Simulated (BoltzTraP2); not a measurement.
# SiC: S against the chemical potential

Moissanite 3C (SiC) (space group F4̄3m, No. 216), with a = 4.329 Å. Bands from the unnamed code with LDA, interpolated and summed by BoltzTraP2 with a constant relaxation time.

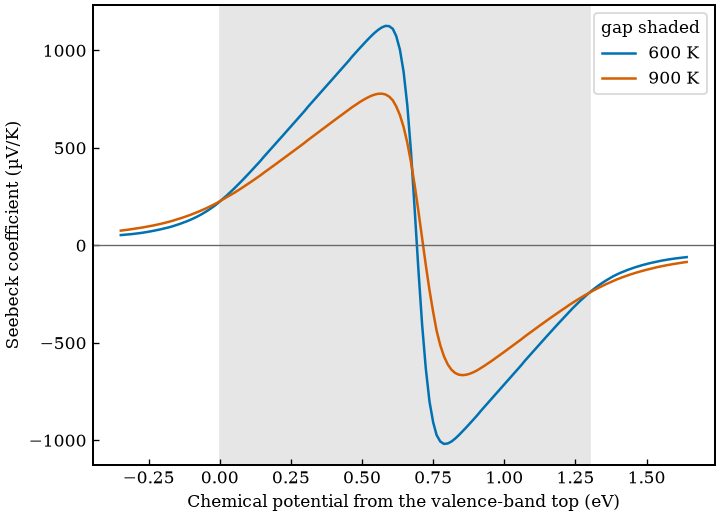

At 600 K S reaches 1126 µV/K on the hole side of the gap and −1019 µV/K on the electron side. It passes through zero at 0.69 eV, where the parts of holes and electrons cancel, close to the middle of the gap. The rule of Goldsmid and Sharp, E_g ≈ 2e|S|T at the largest |S|, gives 1.35 eV; the gap of these bands is 1.30 eV. LDA tends to make gaps too small, and the peaks with them.

Values given without a source come from calculations.

Measured cost of this study's runs, whether or not they are used above (LDA, SiC, 2 atoms), all on 2 threads of Arm Neoverse V2, shared host:

| program | run | k-mesh | cutoff | dense mesh | wall time |
| --- | --- | --- | --- | --- | --- |
| unnamed code | cell relaxation | 10×10×10 | 420 eV | – | 1.1 s |
| unnamed code | SCF, dense-mesh levels and bands, from a saved state | 10×10×10 | 420 eV | 24×24×24 | 3.6 s |
| BoltzTraP2 | BoltzTraP2 interpolation and integration | – | – | 24×24×24 | 6.4 s |
